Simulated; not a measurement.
## Single-point calculation of Cr2O3

The run: single-point calculation of Cr2O3 (R-3c, 10 atoms in the cell). Method and program: DFT, r2SCAN, plane waves, PAW, spin-polarised.

The structure derives from an entry of the Crystallography Open Database. Some settings of this run were made unusual or wrong on purpose. Figures and captions count atoms from 1; the log counts them from 0 in places.

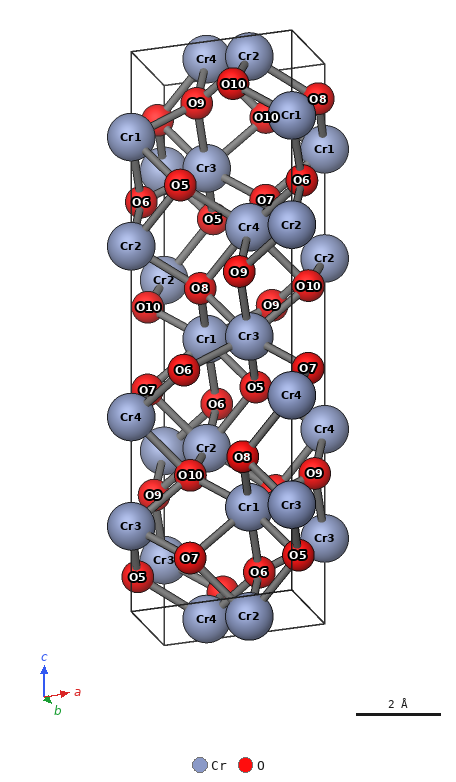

Figure 1. The structure (ball-and-stick view of the cell 3 times as large as that of the calculation, set on its symmetry axes, seen at an oblique angle; atoms are numbered from 1 in the order of the input). Near neighbours in the crystal (not all of them lie inside the picture): Cr has 6 O at 1.96 to 2.01 Å; O has 4 Cr at 1.96 to 2.01 Å.

**Input**
```yaml
crystal:
  lattice:
    - [2.47850045, 1.4309629, 4.53077]
    - [-2.47850045, 1.4309629, 4.53077]
    - [0.0, -2.8619258, 4.53077]
  atoms:
    - { symbol: Cr, position: [0.84751, 0.84751, 0.84751], spin: 3.0 }
    - { symbol: Cr, position: [0.65249, 0.65249, 0.65249], spin: -3.0 }
    - { symbol: Cr, position: [0.15249, 0.15249, 0.15249], spin: -3.0 }
    - { symbol: Cr, position: [0.34751, 0.34751, 0.34751], spin: 3.0 }
    - { symbol: O, position: [0.0557, 0.4443, 0.75] }
    - { symbol: O, position: [0.75, 0.0557, 0.4443] }
    - { symbol: O, position: [0.4443, 0.75, 0.0557] }
    - { symbol: O, position: [0.9443, 0.5557, 0.25] }
    - { symbol: O, position: [0.25, 0.9443, 0.5557] }
    - { symbol: O, position: [0.5557, 0.25, 0.9443] }
magnetization:
  spin_polarized: true
hamiltonian:
  xc: r2scan
  pseudopotentials: { kind: paw }
basis:
  ecutwfc: 250
kpoints:
  mp_grid: { grid: [4, 4, 4] }
scf:
  occupations: { method: fermi_dirac, width: 0.05 }
  lower_state_search: "off"
  max_iter: 80
output:
  forces: true
  stress: true
```

Launch command:
```bash
dft run input.yaml --threads 2 --pin off --max-ram 5120MiB --backend cpu --events-out ev --progress --plain --runs-dir out
```

**Log**
```
Warning: basis.ecutwfc = 250 eV is below the records' recommended 500 eV, and the density's cutoff is lower with it unless basis.ecutrho_ratio is high enough to keep the records' density cutoff: compare with a run at a higher cutoff
Engine: dft, aarch64-unknown-linux-gnu
Pseudopotentials: kind: paw
Pseudopotential: Cr, paw, valence charge 14, recommended cutoff 500 eV (meta_gga), Cr.paw
Pseudopotential: O, paw, valence charge 6, recommended cutoff 500 eV (meta_gga), O.paw
Functional definition: r2SCAN
  parameter k0 = 0.174
  parameter k1 = 0.065
  parameter a1 = 4.9479
  exchange = r2scan_x(k0 = k0, k1 = k1, a1 = a1)
  correlation = r2scan_c
Crystal: 10 atoms, lattice volume = 96.414 Å³
Basis set: ecut = 250 eV, 875 PW (Γ), exchange–correlation on 120×120×120 points (64 copies of the dense FFT grid, shifted against one another)
Bands: 63, of which v1, the nominal top of the filled ones, is band 46 counted from 1 (45 counted from 0)
Symmetry: 6 space group operations
Space group: R3c (ITA 161), of the structure as read, at distance tolerance 4.6e-5 Å
Magnetic group: BNS 167.105 (UNI 1335), of the structure as read, at distance tolerance 4.6e-5 Å
k-points: 13 of 64 (time reversal used)
Non-local potential: Cr, projectors of the file, l = 0: 3, l = 1: 2, l = 2: 3, l = 3: 1
Non-local potential: O, projectors of the file, l = 0: 2, l = 1: 2, l = 2: 1
PAW form: soft (Blöchl's): semilocal exchange-correlation on the pseudo side does not see the compensation charge
PAW frozen core: Cr, regenerated for the run's functional (the file was generated under x = pbe(κ = 0.804, μ = 0.2195149727645171), c = pbe(β = 0.06672455060314922))
PAW frozen core: O, regenerated for the run's functional (the file was generated under x = pbe(κ = 0.804, μ = 0.2195149727645171), c = pbe(β = 0.06672455060314922))
PAW one-centre angular grid: Cr, 590 points (default); XC on 160 Gauss nodes
PAW one-centre angular grid: O, 302 points (default); XC on 160 Gauss nodes
Initial density: superposition of atomic densities (chi_scale 0.1, normalization cell, long waves kept (reshape's long-wave potential 0.01 eV rms))
Starting moments: Σ|m| = 12 μB on 4 of 10 sites
Starting magnetic order: antiferromagnet; an inversion exchanges its spin sublattices: spin-degenerate at every k-point
Initial wavefunctions: pseudopotential atomic-orbital guess
Functional: x = r2scan, c = r2scan; τ floored in thin density (d = 2e-4 eV/Å³)
SCF iter   1: F=-16931.981759 eV  HF=-16931.926655 eV  |F-HF|=5.51e-2  |Δ(HF+E_count)|=         —  Δρ=5.77e-2 (↑5.77e-2 ↓5.77e-2)  dr2=3.86e0  dr2_τ=2.33e-1  dr2_m=1.02e0  M=-0.000 μB ∫|m|=11.624 μB  β_m=0.30  ethr=3.10e-3  ⟨swp⟩=4.9  Hψ=5058  notcnv=0  defer=20
Mixer restart at iter 1: flushing history
preconditioner: auto → Resta (q_TF=auto, 2.707 Å⁻¹)  ε∞=7.1  [insulator: Δε(μ)=1.175 eV  Ē_g=11.843 eV  σ=0.050 eV  W_gap=1.00  n_scr=26 (ndim 8)  ℏωp=29.3 eV  f_vac=0.000  D(μ)=0.00/eV (n_scr^D=0)  ε∞_Penn≈7.1]
spin=Collinear: Resta preconditioning applied to the charge; magnetization (m = ρ↑ − ρ↓) channel mixes plain (no charge-response kernel on spin).
spin-set hold released at iteration 1 (the charge has settled, or the pull on large starting moments outlasts its swing): the magnetisation degrees of freedom join the quasi-Newton model from the next iteration; the mixer history was flushed
SCF iter   2: F=-16933.960438 eV  HF=-16932.943209 eV  |F-HF|=1.02e0  |Δ(HF+E_count)|=    1.02e0  Δρ=4.35e-2 (↑4.35e-2 ↓4.35e-2)  dr2=1.29e0  dr2_τ=8.51e-2  dr2_m=7.59e-1  M=-0.000 μB ∫|m|=11.830 μB  β_m=0.30  ethr=3.10e-3  ⟨swp⟩=2.0  Hψ=2418  notcnv=0  defer=182  κ⁻¹=1.0e0(r=1)
SCF iter   3: F=-16934.417282 eV  HF=-16933.851208 eV  |F-HF|=5.66e-1  |Δ(HF+E_count)|=   9.08e-1  Δρ=2.80e-2 (↑2.80e-2 ↓2.80e-2)  dr2=4.73e-1  dr2_τ=3.61e-2  dr2_m=3.47e-1  M=-0.000 μB ∫|m|=11.936 μB  β_m=0.30  ethr=1.40e-3  ⟨swp⟩=3.2  Hψ=2610  notcnv=0  defer=182  κ⁻¹=1.1e-1(r=2)
SCF iter   4: F=-16934.537520 eV  HF=-16934.500378 eV  |F-HF|=3.71e-2  |Δ(HF+E_count)|=   6.49e-1  Δρ=9.41e-3 (↑9.41e-3 ↓9.41e-3)  dr2=1.17e-1  dr2_τ=4.38e-3  dr2_m=3.47e-2  M=-0.000 μB ∫|m|=11.925 μB  β_m=0.30  ethr=5.14e-4  ⟨swp⟩=3.2  Hψ=3450  notcnv=0  defer=198  κ⁻¹=3.1e-2(r=3)
SCF iter   5: F=-16934.556358 eV  HF=-16934.571752 eV  |F-HF|=1.54e-2  |Δ(HF+E_count)|=   7.14e-2  Δρ=3.39e-3 (↑3.39e-3 ↓3.39e-3)  dr2=3.20e-2  dr2_τ=5.26e-4  dr2_m=2.28e-3  M=-0.000 μB ∫|m|=11.884 μB  β_m=0.30  ethr=1.27e-4  ⟨swp⟩=4.0  Hψ=3090  notcnv=0  defer=198  κ⁻¹=6.3e-3(r=4)
SCF iter   6: F=-16934.568708 eV  HF=-16934.567032 eV  |F-HF|=1.68e-3  |Δ(HF+E_count)|=   4.72e-3  Δρ=1.54e-3 (↑1.54e-3 ↓1.54e-3)  dr2=3.61e-3  dr2_τ=8.42e-5  dr2_m=1.21e-3  M=0.000 μB ∫|m|=11.840 μB  β_m=0.30  ethr=3.48e-5  ⟨swp⟩=2.0  Hψ=2568  notcnv=0  defer=198  κ⁻¹=3.3e-4(r=5)
SCF iter   7: F=-16934.569324 eV  HF=-16934.568521 eV  |F-HF|=8.03e-4  |Δ(HF+E_count)|=   1.49e-3  Δρ=1.10e-3 (↑1.10e-3 ↓1.10e-3)  dr2=1.05e-3  dr2_τ=4.48e-5  dr2_m=7.43e-4  M=0.000 μB ∫|m|=11.818 μB  β_m=0.30  ethr=3.92e-6  ⟨swp⟩=3.0  Hψ=2914  notcnv=0  defer=198  κ⁻¹=1.5e-4(r=6)
SCF iter   8: F=-16934.569505 eV  HF=-16934.569451 eV  |F-HF|=5.33e-5  |Δ(HF+E_count)|=   9.31e-4  Δρ=1.69e-4 (↑1.69e-4 ↓1.69e-4)  dr2=7.16e-5  dr2_τ=1.95e-6  dr2_m=4.79e-6  M=-0.000 μB ∫|m|=11.799 μB  β_m=0.30  ethr=1.14e-6  ⟨swp⟩=2.0  Hψ=2322  notcnv=0  defer=198  κ⁻¹=5.9e-6(r=7)
SCF iter   9: F=-16934.569556 eV  HF=-16934.569529 eV  |F-HF|=2.69e-5  |Δ(HF+E_count)|=   7.80e-5  Δρ=1.32e-4 (↑1.32e-4 ↓1.32e-4)  dr2=3.35e-5  dr2_τ=8.36e-7  dr2_m=7.58e-6  M=0.000 μB ∫|m|=11.798 μB  β_m=0.30  ethr=7.78e-8  ⟨swp⟩=1.0  Hψ=1638  notcnv=0  defer=198  κ⁻¹=2.6e-6(r=8)
SCF iter  10: F=-16934.569562 eV  HF=-16934.569558 eV  |F-HF|=3.77e-6  |Δ(HF+E_count)|=   2.89e-5  Δρ=2.44e-5 (↑2.43e-5 ↓2.44e-5)  dr2=7.92e-7  dr2_τ=3.15e-8  dr2_m=1.95e-7  M=0.000 μB ∫|m|=11.798 μB  β_m=0.30  ethr=3.64e-8  ⟨swp⟩=2.0  Hψ=2628  notcnv=0  defer=198  κ⁻¹=2.0e-7(r=8)
SCF iter  11: F=-16934.569562 eV  HF=-16934.569560 eV  |F-HF|=2.07e-6  |Δ(HF+E_count)|=   1.86e-6  Δρ=1.78e-5 (↑1.78e-5 ↓1.78e-5)  dr2=3.79e-7  dr2_τ=1.80e-8  dr2_m=1.02e-7  M=0.000 μB ∫|m|=11.799 μB  β_m=0.30  ethr=8.61e-10  ⟨swp⟩=2.6  Hψ=2602  notcnv=0  defer=198  κ⁻¹=1.8e-7(r=8)
SCF iter  12: F=-16934.569562 eV  HF=-16934.569562 eV  |F-HF|=1.01e-8  |Δ(HF+E_count)|=   2.24e-6  Δρ=3.86e-6 (↑3.84e-6 ↓3.86e-6)  dr2=2.17e-8  dr2_τ=1.13e-9  dr2_m=3.98e-9  M=0.000 μB ∫|m|=11.799 μB  β_m=0.30  ethr=1.09e-10  ⟨swp⟩=2.0  Hψ=5574  notcnv=0  κ⁻¹=1.5e-8(r=8)
SCF iter  13: F=-16934.569562 eV  HF=-16934.569562 eV  |F-HF|=7.02e-9  |Δ(HF+E_count)|=   1.15e-8  Δρ=1.92e-6 (↑1.92e-6 ↓1.91e-6)  dr2=7.82e-9  dr2_τ=1.73e-10  dr2_m=8.63e-10  M=0.000 μB ∫|m|=11.799 μB  ethr=2.36e-11  ⟨swp⟩=2.8  Hψ=3096  notcnv=0
SCF 1 converged in 13 iterations: F = -16934.569562 eV  dr2 = 7.82e-9
  greatest PAW one-centre occupation: 1.005 electrons in one spin orbital (limit 2), on the Cr atom at site 1 (counted from 0), in its partial waves of l = 1
```

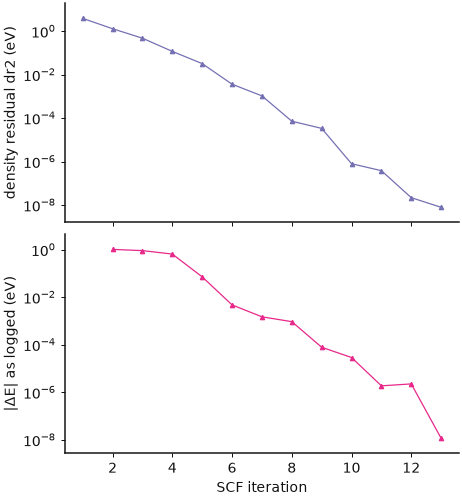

Figure 2. Convergence of the self-consistent field: density residual dr2 and size of the energy change against the SCF iteration. The residual falls at every step.

```
this state was not tested for a lower state beside it, because the mixer in use, unlike msr1, does not test its closes by its own steps (another_mixer; see scf.mixing.algorithm and scf.lower_state_search)
SCF converged after 13 iterations
Magnetization: 0.0000 μB (46.0000 up, 46.0000 down)
Absolute magnetization: 11.8144 μB (∫|ρ↑−ρ↓|, with the PAW one-centre terms)
Spin contamination: 5.7662 ħ² per cell (⟨S²⟩ above its minimum at these occupations)
Per-site moments (μB) at R_I (Å): [(2.351272024300057, 0.8103185828891851), (-2.3512719553982797, 0.8103185828891851), (-2.3512719553982784, 0.8103185828891851), (2.3512720243000595, 0.810318582889185), (-1.482633267348036e-9, 0.8103185828891851), (-1.4826327436521551e-9, 0.8103185828891852), (-1.4826324526170607e-9, 0.810318582889185), (-1.4826332019410253e-9, 0.8103185828891851), (-1.4826328977614354e-9, 0.8103185828891851), (-1.4826327367791577e-9, 0.8103185828891851)]
Free energy (F): -16934.569562 eV
Harris-Foulkes:  -16934.569562 eV  (|F-HF|=7.02e-9)
Internal energy: -16934.569562 eV  (E = F + TS)
E sigma→0 (E₀):  -16934.569562 eV
Fermi energy:    12.758881 eV
--- Per-component energies (eV) ---
  E_band       = -996.921525
  E_kinetic    = 2481.632009
  E_local      = -7869.522844  (includes V_loc(G=0)·N_el)
  E_nonlocal   = 593.787747
  E_hartree    = 3210.389434
  E_xc         = -1002.440772
  E_vxc        = -1449.663498  (∫ρ·V_xc dr)
  E_paw        = -5792.471338  (= ΣΔE_a)
  E_vpaw       = -1265.625335  (= ΣTr[D̂ρ^β])
  E_aug_tail   = 0.100538  (compensation charges beyond the density's cutoff)
  E_vtau       = 91.588060  (kinetic-family band-sum trace: ∫τ·v_τ [+ j·A + Jᵃ·Aᵃ] dr)
  E_ewald      = -8554.763383
  E_core_change = -1.280955  (= ΣΔE_core)
  E_smearing   = -0.000000  (= −TS)
  E_closure    = 0.000000  (closes the sum)
  Σ components = -16934.569562   (vs F -16934.569562, Δ=0.00e0)
--- Forces (eV/Å), atoms counted from 1 ---
  atom   1  Cr    -0.00000000     0.00000000    -0.19523300
  atom   2  Cr     0.00000000    -0.00000000     0.19523358
  atom   3  Cr     0.00000000    -0.00000000     0.19523358
  atom   4  Cr    -0.00000000     0.00000000    -0.19523300
  atom   5  O      0.00315648     0.00000021    -0.00000002
  atom   6  O     -0.00157842     0.00273349    -0.00000002
  atom   7  O     -0.00157806    -0.00273369    -0.00000002
  atom   8  O     -0.00315648     0.00000021    -0.00000002
  atom   9  O      0.00157806    -0.00273369    -0.00000002
  atom  10  O      0.00157842     0.00273349    -0.00000002
  max |Σ_I F_I| component: 1.03e-6 eV/Å
--- Stress (GPa, compression-positive) ---
      -11.552007       0.000000      -0.000000
        0.000000     -11.552007       0.000000
       -0.000000       0.000000     -10.462223
  P = ⅓ Tr σ = -11.1887 GPa (-111.887 kbar)
```

**Outcome**

| quantity | value |
| --- | --- |
| outcome | converged |
| space group (tolerance 0.01 Å) | R-3c (167) |
| electrons treated | 92 |
| free energy | −16934.5696 eV |
| Fermi energy | 12.759 eV |
| net moment of the cell | 0.00 μB |
| integrated absolute moment | 11.81 μB |
| pressure | −11.19 GPa |
| largest force (length of the vector) | 0.195 eV/Å |
| hardware | 2 threads of Arm Neoverse V2, 24 GiB of memory available, shared host |
| wall time | 11 s (CPU time 21 s) |
| peak memory | 0.43 GiB |

**Diagnosis**

Some settings of this run were drawn to be unusual or wrong. It converged; results that depend on the unusual settings are not reference values. The program warns: the cutoff is below the recommended one; the state was not tested for a lower one.
